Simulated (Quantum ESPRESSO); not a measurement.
## Zr L₃ ELNES/XANES of ZrCl (P-3m1) from DFT

Aim: the near-edge shape at the Zr L₃ edge of ZrCl (P-3m1), and what the core hole does to it.

Main program and level: Quantum ESPRESSO 7.5; X-ray absorption near-edge structure, plane-wave PAW PBEsol, one-electron final states by a Lanczos continued fraction.

## (1) Starting point

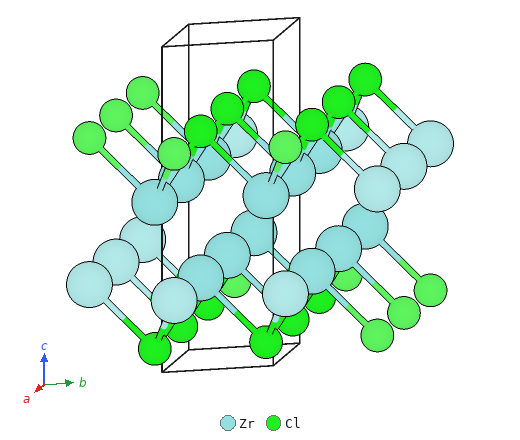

The starting structure, seen slightly off an axis (zirconium light teal, chlorine green). 3×2×1 cells are drawn. Some periodic images of atoms are drawn too.

## (2) The field without a hole

The ground state comes first: it tells whether the system has a gap, which decides how the excited electron is treated.

The PAW data sets are made with ld1.x, with reconstruction data.

scf.in reads:

```
&control
   calculation='scf', prefix='x', pseudo_dir='../pp', outdir='tmp', tprnfor=.true.
/
&system
   ibrav=0, nat=4, ntyp=3, nbnd=23
   ecutwfc=46, ecutrho=350
   occupations='smearing', smearing='mv', degauss=0.015
/
&electrons
   conv_thr=4.0e-08, electron_maxstep=120
   mixing_beta=0.5
/
ATOMIC_SPECIES
Zr3 1.0 Zr.pbesol-spn-kjpaw.UPF
Zr 1.0 Zr.pbesol-spn-kjpaw.UPF
Cl 1.0 Cl.pbesol-nl-kjpaw.UPF
CELL_PARAMETERS angstrom
  3.34721105 0.00000000 0.00000000
  -1.67360552 2.89876980 0.00000000
  0.00000000 0.00000000 9.56814730
ATOMIC_POSITIONS crystal
Zr3  0.33333333 0.66666667 0.36887481
Zr   0.66666667 0.33333333 0.63112519
Cl   0.33333333 0.66666667 0.81905170
Cl   0.66666667 0.33333333 0.18094830
K_POINTS automatic
9 9 3 0 0 0
```

Command:

```sh
$ OMP_NUM_THREADS=1 mpirun --oversubscribe --bind-to none -np 4 pw.x -nk 4 -in scf.in > scf.out
```

Log:

```text
     [... banner and references ...]
using ibrav=0 with symmetry is DISCOURAGED, use correct ibrav instead

     G-vector sticks info
     --------------------

     Using Slab Decomposition

     bravais-lattice index     =            0
     lattice parameter (alat)  =       6.3253  a.u.
     unit-cell volume          =     626.5003 (a.u.)^3
     number of atoms/cell      =            4
     number of atomic types    =            3
     number of electrons       =        38.00
     number of Kohn-Sham states=           23
     kinetic-energy cutoff     =      46.0000  Ry
     charge density cutoff     =     350.0000  Ry
     scf convergence threshold =      4.0E-08
     mixing beta               =       0.5000
     number of iterations used =            8  plain     mixing
     Exchange-correlation= SLA  PW   PSX  PSC
                           (   1   4  10   8   0   0   0)

     celldm(1)=   6.325312  celldm(2)=   0.000000  celldm(3)=   0.000000
     celldm(4)=   0.000000  celldm(5)=   0.000000  celldm(6)=   0.000000

     crystal axes: (cart. coord. in units of alat)
               a(1) = (   1.000000   0.000000   0.000000 )
               a(2) = (  -0.500000   0.866025   0.000000 )
               a(3) = (   0.000000   0.000000   2.858543 )

     reciprocal axes: (cart. coord. in units 2 pi/alat)
               b(1) = (  1.000000  0.577350 -0.000000 )
               b(2) = (  0.000000  1.154701  0.000000 )
               b(3) = (  0.000000 -0.000000  0.349829 )

     PseudoPot. #1 for Zr:     Pseudo is Projector augmented-wave + core cor, Zval = 12.0

     PseudoPot. #2 for Zr:     Pseudo is Projector augmented-wave + core cor, Zval = 12.0

     PseudoPot. #3 for Cl:     Pseudo is Projector augmented-wave + core cor, Zval =  7.0

     atomic species   valence    mass     pseudopotential
     Zr3              12.00     1.00000     Zr( 1.00)
     Zr               12.00     1.00000     Zr( 1.00)
     Cl                7.00     1.00000     Cl( 1.00)

      6 Sym. Ops. (no inversion) found

   Cartesian axes

     site n.     atom                  positions (alat units)
         1        Zr3    tau(   1) = (  -0.0000000   0.5773503   1.0544446  )
         2        Zr     tau(   2) = (   0.5000000   0.2886751   1.8040986  )
         3        Cl     tau(   3) = (  -0.0000000   0.5773503   2.3412946  )
         4        Cl     tau(   4) = (   0.5000000   0.2886751   0.5172485  )

     number of k points=    31  Marzari-Vanderbilt smearing, width (Ry)=  0.0150
                       cart. coord. in units 2pi/alat
        k(    1) = (   0.0000000   0.0000000   0.0000000), wk =   0.0082305
        k(    2) = (   0.0000000   0.0000000   0.1166095), wk =   0.0164609
        k(    3) = (   0.0000000   0.1283001   0.0000000), wk =   0.0493827
        k(    4) = (   0.0000000   0.1283001   0.1166095), wk =   0.0493827
        k(    5) = (   0.0000000   0.2566001   0.0000000), wk =   0.0493827
[...]
k(   29) = (  -0.1111111  -0.3207501   0.1166095), wk =   0.0987654
        k(   30) = (  -0.1111111  -0.4490502   0.1166095), wk =   0.0987654
        k(   31) = (  -0.2222222  -0.5132002   0.1166095), wk =   0.0987654

     Dense  grid:    69305 G-vectors     FFT dimensions: (  40,  40, 108)

     Smooth grid:    26461 G-vectors     FFT dimensions: (  27,  27,  80)

     Initial potential from superposition of free atoms

     starting charge      37.9960, renormalised to      38.0000
     Starting wfcs are   34 randomized atomic wfcs
     Checking if some PAW data can be deallocated...

     per-process dynamical memory:    60.4 Mb

     Self-consistent Calculation

     iteration #  1     ecut=    46.00 Ry     beta= 0.50
     Davidson diagonalization with overlap
     ethr =  1.00E-02,  avg # of iterations =  2.0

     Threshold (ethr) on eigenvalues was too large:
     Diagonalizing with lowered threshold

[...]
total energy              =    -762.41022040 Ry
     estimated scf accuracy    <       0.00862020 Ry

[...]
total energy              =    -762.41252189 Ry
[...]
iteration # 10     ecut=    46.00 Ry     beta= 0.50
     Davidson diagonalization with overlap
     ethr =  2.38E-09,  avg # of iterations =  4.8

     total energy              =    -762.41252242 Ry
     estimated scf accuracy    <       0.00000032 Ry

     iteration # 11     ecut=    46.00 Ry     beta= 0.50
     Davidson diagonalization with overlap
     ethr =  8.49E-10,  avg # of iterations =  2.0

     total energy              =    -762.41252242 Ry
     estimated scf accuracy    <       0.00000006 Ry

     iteration # 12     ecut=    46.00 Ry     beta= 0.50
     Davidson diagonalization with overlap
     ethr =  1.57E-10,  avg # of iterations =  4.0

     End of self-consistent calculation

          k = 0.0000 0.0000 0.0000 (  3291 PWs)   bands (ev):

   -39.4794 -39.4025 -17.8309 -17.3672 -17.2728 -17.2728 -17.1924 -17.1924
    -7.5475  -7.4235   3.0053   3.8379   5.8474   5.8474   5.8665   5.8665
     7.0341   8.2254  10.2110  10.3549  10.3549  10.6330  10.6330

          k = 0.0000 0.0000 0.1166 (  3291 PWs)   bands (ev):

   -39.4794 -39.4024 -17.8308 -17.3673 -17.2728 -17.2728 -17.1924 -17.1924
    -7.5255  -7.4463   3.1680   3.6112   5.8268   5.8268   5.8877   5.8877
     7.2851   8.0208  10.2396  10.3580  10.3580  10.6223  10.6223

          k = 0.0000 0.1283 0.0000 (  3286 PWs)   bands (ev):

   -39.4707 -39.3979 -17.8081 -17.4199 -17.2909 -17.2835 -17.2545 -17.2028
[...]
7.2586   8.3338   9.9569  10.0210  10.4475  10.7202  10.8947

          k = 0.0000 0.1283 0.1166 (  3279 PWs)   bands (ev):

[...]
7.4171   8.1622   9.9475  10.0324  10.4498  10.8057  10.8824

          k = 0.0000 0.2566 0.0000 (  3308 PWs)   bands (ev):

[...]
7.5044   8.5133   9.3871   9.5644  10.7741  11.1352  11.5862

[...]
k = 0.2222 0.5132 0.1166 (  3302 PWs)   bands (ev):

[...]
k = 0.3333 0.5774 0.0000 (  3309 PWs)   bands (ev):

[...]
k = 0.3333 0.5774 0.1166 (  3315 PWs)   bands (ev):

[...]
k = 0.0000-0.1283 0.1166 (  3279 PWs)   bands (ev):

[...]
k = 0.0000-0.2566 0.1166 (  3298 PWs)   bands (ev):

[...]
k = 0.0000-0.3849 0.1166 (  3295 PWs)   bands (ev):

[...]
k = 0.0000-0.5132 0.1166 (  3310 PWs)   bands (ev):

[...]
k =-0.1111-0.3208 0.1166 (  3298 PWs)   bands (ev):

[...]
7.6851   8.5953   9.1246   9.5311  10.7283  11.7344  11.8621

          k =-0.1111-0.4491 0.1166 (  3307 PWs)   bands (ev):

[...]
-6.9412  -6.9001   3.1728   3.2580   4.1603   4.3791   4.9947   5.0163
     8.0156   8.2938   8.7311  10.0767  10.9731  12.2341  12.5495

          k =-0.2222-0.5132 0.1166 (  3302 PWs)   bands (ev):

   -39.3889 -39.3715 -17.7707 -17.7368 -17.5759 -17.4601 -17.4000 -17.3390
    -6.8320  -6.8090   3.2371   3.2877   4.1875   4.3316   4.4332   4.4598
     8.2284   8.6652   8.7723  10.2896  10.7035  12.5298  12.6374

     the Fermi energy is     9.5713 ev

!    total energy              =    -762.41252243 Ry
     total all-electron energy =    -16230.713050 Ry
     estimated scf accuracy    <       0.00000001 Ry
     smearing contrib. (-TS)   =      -0.00125264 Ry
     internal energy E=F+TS    =    -762.41126979 Ry

     The total energy is F=E-TS. E is the sum of the following terms:
     one-electron contribution =    -104.05640360 Ry
     hartree contribution      =      68.50713125 Ry
     xc contribution           =     -49.33029199 Ry
     ewald contribution        =    -169.36690648 Ry
     one-center paw contrib.   =    -508.16479896 Ry

     convergence has been achieved in  12 iterations

     Forces acting on atoms (cartesian axes, Ry/au):

     atom    1 type  1   force =     0.00000000    0.00000000   -0.00378084
     atom    2 type  2   force =     0.00000000    0.00000000    0.00377601
     atom    3 type  3   force =     0.00000000    0.00000000   -0.01084994
     atom    4 type  3   force =     0.00000000    0.00000000    0.01085478

     Total force =     0.016251     Total SCF correction =     0.000547

     XML data file, charge density, pseudopotentials, collected wavefunctions

=------------------------------------------------------------------------------=
   JOB DONE.
=------------------------------------------------------------------------------=
```

Elapsed: 18 s, on 4 MPI ranks of Arm Neoverse V2, shared host; peak memory 0.15 GiB; 72 s of CPU time.

Absorbing atoms carry a label of their own (element plus a letter or digit), as the spectrum program needs them as separate species.

The mesh shows no gap, so the system is treated as a metal and the core electron is put at the Fermi level (neutral cell).

## (3) Spectrum without a core hole, Zr atom 1

Without a hole the spectrum is the empty density of states of the right symmetry on the absorber, weighted by matrix elements. It needs only the small cell and serves as the baseline.

The absorber has 3 Cl at 2.64 Å (pyramidal, site symmetry 3m).

xspectra.in reads:

```
&input_xspectra
   calculation='xanes_dipole', edge='L3'
   prefix='x', outdir='tmp', xiabs=1, xe0=9.5713
   xonly_plot=.false., x_save_file='xanes.sav'
   xniter=3000, xcheck_conv=20, xerror=0.005
   xcoordcrys=.false., xepsilon(1)=1, xepsilon(2)=0, xepsilon(3)=0
/
&plot
   xnepoint=413, xemin=-10, xemax=45, terminator=.true., cut_occ_states=.true.
   xgamma=0.4
/
&pseudos
   filecore='../Zr.wfc'
/
&cut_occ
   cut_desmooth=0.1, cut_stepl=0.05, cut_stepu=0.05, cut_ierror=1e-5
/
8 8 3 0 0 0
```

Command:

```sh
$ OMP_NUM_THREADS=1 mpirun --oversubscribe --bind-to none -np 4 xspectra.x -nk 4 -in xspectra.in > xspectra.out
```

Log:

```text
     [... banner and references ...]
Reading input_file

     calculation: xanes_dipole

     xepsilon  [cartesian coordinates]:   1.000000   0.000000   0.000000

     xonly_plot: FALSE
        => complete calculation: Lanczos + spectrum plot

     filecore (core-wavefunction file): ../Zr.wfc

     main plot parameters:
        cut_occ_states: TRUE
        gamma_mode:  constant
        -> using xgamma [eV]:  0.40
        xemin [eV]: -10.00
        xemax [eV]:  45.00
        xnepoint:  413
        xe0 [eV]:   9.571300 (energy zero read in input file)

[...]
Results of STEP 1 successfully written in x_save_file
     x_save_file name:
     ->  xanes.sav
     x_save_file version:  2

     ... End STEP 1 ...

     ... Begin STEP 2 ...

     The spectrum is calculated using the following parameters:
        xe0 [eV]:    9.5713
        the occupied states are elimintate from the spectrum
        xemin [eV]: -10.00
        xemax [eV]:  45.00
        xnepoint:  413
        constant broadening parameter [eV]:    0.400
        Core level energy [eV]:  -2223.
         (from electron binding energy of neutral atoms in X-ray data booklet)

     Cross-section successfully written in xanes.dat

     ... End STEP 2 ...

                                END JOB XSpectra
```

The job ended after 3.8 min (4 MPI ranks; peak memory 0.12 GiB; 15 min of CPU time).

The core hole lives too briefly for so narrow a line (tabulated full width 1.6 eV). The run keeps xgamma small, and the tables are broadened afterwards: Lorentzian half width 0.79 eV up to 4 eV, rising linearly to 1.75 eV at 25 eV (not a setting of the program: the run's 0.4 eV curve was folded afterwards with a further Lorentzian).

The Zr L₃ spectrum, Zr atom 1, no core hole (energy from the energy zero of the input (xe0, at the border of filled and empty states); intensity scaled to a mean of 1 over the first 20 eV; folded afterwards to Lorentzian half width 0.79 eV up to 4 eV, rising linearly to 1.75 eV at 25 eV; the points at xe0, where the cut of filled states can leave a spike, are interpolated; polarised curves are means over the symmetry-equivalent atoms):

| E (eV) | isotropic | ε ⊥ c | ε ∥ c |
| --- | --- | --- | --- |
| -2.0 | 0.20 | 0.20 | 0.20 |
| -0.5 | 0.55 | 0.55 | 0.54 |
| 1.0 | 1.44 | 1.44 | 1.43 |
| 2.5 | 2.07 | 2.05 | 2.10 |
| 4.0 | 2.66 | 2.61 | 2.74 |
| 5.5 | 1.06 | 1.09 | 1.00 |
| 7.0 | 0.76 | 0.75 | 0.78 |
| 8.5 | 0.73 | 0.71 | 0.76 |
| 10.0 | 0.76 | 0.79 | 0.72 |
| 11.5 | 0.77 | 0.78 | 0.74 |
| 13.0 | 0.69 | 0.69 | 0.70 |
| 14.5 | 0.56 | 0.56 | 0.58 |
| 16.0 | 0.54 | 0.55 | 0.53 |
| 17.5 | 0.56 | 0.57 | 0.54 |
| 19.0 | 0.59 | 0.60 | 0.58 |
| 20.5 | 0.58 | 0.57 | 0.59 |
| 22.0 | 0.58 | 0.57 | 0.59 |
| 23.5 | 0.56 | 0.55 | 0.58 |
| 25.0 | 0.53 | 0.53 | 0.53 |
| 26.5 | 0.51 | 0.51 | 0.50 |
| 28.0 | 0.50 | 0.51 | 0.50 |
| 29.5 | 0.51 | 0.51 | 0.51 |
| 31.0 | 0.52 | 0.52 | 0.53 |

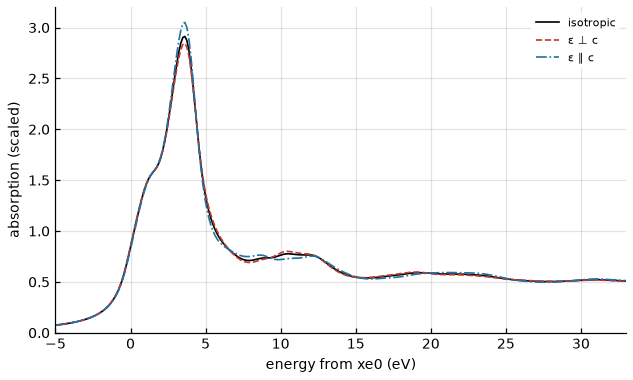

The Zr L₃ edge, Zr atom 1, no core hole: main maxima at 3.6 and 10.6 eV.

Main maxima below 30 eV (height): 3.6 eV (2.91) and 10.6 eV (0.78). At an L edge the dipole rule selects empty d (and weakly s) states on the absorber, and the strong line at the onset measures the empty part of its d band.

## (4) Supercell without a hole, the energy reference

The photon energy needs a difference of total energies, so the cell and mesh of the coming hole run are first run without a hole.

scf.in reads:

```
&control
   calculation='scf', prefix='x', pseudo_dir='../pp', outdir='tmp', tprnfor=.true.
/
&system
   ibrav=0, nat=12, ntyp=2, nbnd=70
   ecutwfc=46, ecutrho=350
   occupations='smearing', smearing='mv', degauss=0.015
/
&electrons
   conv_thr=1.2e-07, electron_maxstep=120
   mixing_beta=0.5
/
ATOMIC_SPECIES
Zr 1.0 Zr.pbesol-spn-kjpaw.UPF
Cl 1.0 Cl.pbesol-nl-kjpaw.UPF
CELL_PARAMETERS angstrom
  5.02081657 2.89876980 0.00000000
  0.00000000 -5.79753960 0.00000000
  0.00000000 0.00000000 -9.56814730
ATOMIC_POSITIONS crystal
Zr   0.00000000 0.66666667 0.63112519
Zr   0.33333333 0.33333333 0.63112519
Zr   0.66666667 0.00000000 0.63112519
Zr   0.33333333 0.00000000 0.36887481
Zr   0.66666667 0.66666667 0.36887481
Zr   0.00000000 0.33333333 0.36887481
Cl   0.00000000 0.66666667 0.18094830
Cl   0.33333333 0.33333333 0.18094830
Cl   0.66666667 0.00000000 0.18094830
Cl   0.33333333 0.00000000 0.81905170
Cl   0.66666667 0.66666667 0.81905170
Cl   0.00000000 0.33333333 0.81905170
K_POINTS automatic
5 5 3 0 0 0
```

Command:

```sh
$ OMP_NUM_THREADS=1 mpirun --oversubscribe --bind-to none -np 4 pw.x -nk 4 -in scf.in > scf.out
```

Log:

```text
     [... banner and references ...]
[banner, memory and clock lines left out]
Found identity + (  0.3333 -0.3333  0.0000) symmetry
     This is a supercell, fractional translations are disabled
     using ibrav=0 with symmetry is DISCOURAGED, use correct ibrav instead

     G-vector sticks info

     bravais-lattice index     =            0
     lattice parameter (alat)  =      10.9558  a.u.
     unit-cell volume          =    1879.5009 (a.u.)^3
[...]
atom    1 type  1   force =     0.00000000    0.00000741   -0.00377333
     atom    2 type  1   force =     0.00000642   -0.00000371   -0.00377333
     atom    3 type  1   force =    -0.00000642   -0.00000371   -0.00377333
[...]
atom   11 type  2   force =    -0.00000139    0.00000080    0.01108883
     atom   12 type  2   force =    -0.00000000   -0.00000161    0.01108883

     Total force =     0.028691     Total SCF correction =     0.000575

     XML data file, charge density, pseudopotentials, collected wavefunctions
[key lines of the parts left out:]
!    total energy              =   -2287.23712253 Ry
the Fermi energy is     9.5960 ev
convergence has been achieved in  10 iterations
```

Wall time 60 s (4 MPI ranks); peak memory 0.41 GiB; 4 min of CPU time.

Reference energy: -662490.297 eV with the cores included.

## (5) The atom with a core hole

The frozen core must hold the hole, so the absorber gets a data set of its own.

Zr.pbesol-spn-kjpaw-2pch.ld1.in reads:

```
&input
   title='Zr', zed=40., rel=1, iswitch=3, dft='PBESOL',
   config='1s2 2s2 2p5 3s2 3p6 3d10 4s2 4p6 5s2 5p0 4d3'
/
&inputp
   file_pseudopw='Zr.pbesol-spn-kjpaw-2pch.UPF', author='',
   lpaw=.true.,
   pseudotype=3,
   lloc=-1,
   rcloc=1.5,
   which_augfun='PSQ',
   rmatch_augfun_nc=.true.,
   nlcc=.true.,
   new_core_ps=.true.,
   rcore=1.2,
   tm=.true.,
   zval=13,
   lgipaw_reconstruction=.true., use_paw_as_gipaw=.true.
/
6
4S  1  0  2.00  0.00  1.08  1.30  0.0
5S  2  0  2.00  0.00  1.08  1.30  0.0
4P  2  1  6.00  0.00  1.08  1.50  0.0
5P  3  1  0.00  0.00  1.08  1.50  0.0
4D  3  2  3.00  0.00  1.08  1.60  0.0
4D  3  2  0.00  0.50  1.08  1.60  0.0
```

Command:

```sh
$ ld1.x < Zr.pbesol-spn-kjpaw-2pch.ld1.in > Zr.pbesol-spn-kjpaw-2pch.ld1.out
```

Log:

```text
     [... banner and references ...]
PAW data will be used for GIPAW calculation
     --------------------------- All-electron run ----------------------------

     Zr
     scalar relativistic calculation

     atomic number is 40.00
     dft =PBESOL   lsd =0 sic =0 latt =0  beta=0.20 tr2=1.0E-14
     Exchange-correlation= PBESOL
                           (   1   4  10   8   0   0   0)
     mesh =1225 r(mesh) = 100.59681 a.u. xmin = -7.00 dx = 0.01250
     1 Ry =  13.60569312 eV, c = 137.03599908

     n l     nl                  e(Ry)          e(Ha)          e(eV)
     1 0     1S 1( 2.00)     -1319.8062      -659.9031    -17956.8776
     2 0     2S 1( 2.00)      -187.4319       -93.7160     -2550.1415
     2 1     2P 1( 5.00)      -168.6050       -84.3025     -2293.9875
[...]
3 2     3D 1(10.00)       -14.8075        -7.4037      -201.4660
[...]
final scf error:  7.9E-15 reached in  30 iterations

     Etot =   -7028.193078 Ry,   -3514.096539 Ha,  -95623.438233 eV

     Ekin =    7227.933052 Ry,    3613.966526 Ha,   98341.039013 eV
     Encl =  -16888.896911 Ry,   -8444.448456 Ha, -229785.148558 eV
     Eh   =    2849.045932 Ry,    1424.522966 Ha,   38763.244641 eV
     Exc  =    -216.275151 Ry,    -108.137575 Ha,   -2942.573329 eV

     normalization and overlap integrals

     s(1S/1S) =  1.000000  <r> =   0.0371  <r2> =    0.0019  r(max) =   0.0241
     s(1S/2S) = -0.008178
     s(1S/3S) = -0.003299
     s(1S/4S) = -0.001329
[...]
s(2S/2S) =  1.000000  <r> =   0.1614  <r2> =    0.0307  r(max) =   0.1368
[...]
s(2P/2P) =  1.000000  <r> =   0.1403  <r2> =    0.0240  r(max) =   0.1093
     s(2P/3P) = -0.001636
     s(2P/4P) = -0.000578
     s(2P/5P) = -0.000133
[...]
Encl =  -16888.896911 Ry,   -8444.448456 Ha, -229785.148558 eV
     Eh   =    2849.045932 Ry,    1424.522966 Ha,   38763.244641 eV
     Exc  =    -216.275151 Ry,    -108.137575 Ha,   -2942.573329 eV

     normalization and overlap integrals

[...]
s(3S/5S) = -0.000148
[...]
s(3P/5P) = -0.000092
     s(3D/3D) =  1.000000  <r> =   0.4327  <r2> =    0.2256  r(max) =   0.3366
     s(3D/4D) = -0.000214
     s(4S/4S) =  1.000000  <r> =   1.1701  <r2> =    1.5528  r(max) =   1.0498
     s(4S/5S) = -0.000082
     s(4P/4P) =  1.000000  <r> =   1.3046  <r2> =    1.9534  r(max) =   1.1316
     s(4P/5P) = -0.000049
     s(5S/5S) =  1.000000  <r> =   3.5892  <r2> =   14.7292  r(max) =   3.0378
     s(5P/5P) =  1.000000  <r> =   4.9631  <r2> =   28.8232  r(max) =   3.9496
     s(4D/4D) =  1.000000  <r> =   2.0171  <r2> =    5.0489  r(max) =   1.4530

     ------------------------ End of All-electron run ------------------------

     ---------------------- Testing the pseudopotential ----------------------

     Zr
     scalar relativistic calculation

     atomic number is 40.00   valence charge is 13.00
     dft = SLA  PW   PSX  PSC   lsd =0 sic =0 latt =0  beta=0.20 tr2=1.0E-14
     mesh =1225 r(mesh) = 100.59681 xmin = -7.00 dx = 0.01250

     n l     nl             e AE (Ry)        e PS (Ry)    De AE-PS (Ry)
[...]
3 1     5P   1( 0.00)       -0.10600       -0.10599       -0.00000
     3 2     4D   1( 3.00)       -0.36226       -0.36224       -0.00002

     eps = 7.9E-15  iter = 11

     Etot =   -7028.193078 Ry,   -3514.096539 Ha,  -95623.438233 eV
     Etotps =  -312.104598 Ry,    -156.052299 Ha,   -4246.399385 eV

     Ekin =     161.141456 Ry,      80.570728 Ha,    2192.441206 eV
     Encl =    -347.487445 Ry,    -173.743723 Ha,   -4727.807541 eV
     Ehrt =      90.516744 Ry,      45.258372 Ha,    1231.543042 eV
     Ecxc =    -216.275354 Ry,    -108.137677 Ha,   -2942.576091 eV
     (Ecc =      -3.556297 Ry,      -1.778149 Ha,     -48.385889 eV)

     ---------------------- End of pseudopotential test ----------------------
```

Elapsed: 0.78 s, on 1 MPI rank; peak memory 0.13 GiB.

[end of part 1 of 3]

[Banner, clock and machine lines of the logs are left out without a mark of their own.]

[Logs are printed without paths, hosts, clocks, repeated set-up lines and the standing remarks that a program may print on its own settings, such as how far it seeks lower states.]

[Hosts, paths, dates, database ids (printed as entryN), source tags and the programs' standing remarks are cut or masked in the printed files.]

[Lists of maxima count a maximum above −3 eV only where it reaches 4 % of the highest in the window and stands out from its surroundings by 2 % of it (1.5 % where it reaches 55 %); shoulders and weaker maxima are passed over, and of the rest the first, up to two pre-edge ones and the few strongest are named.]
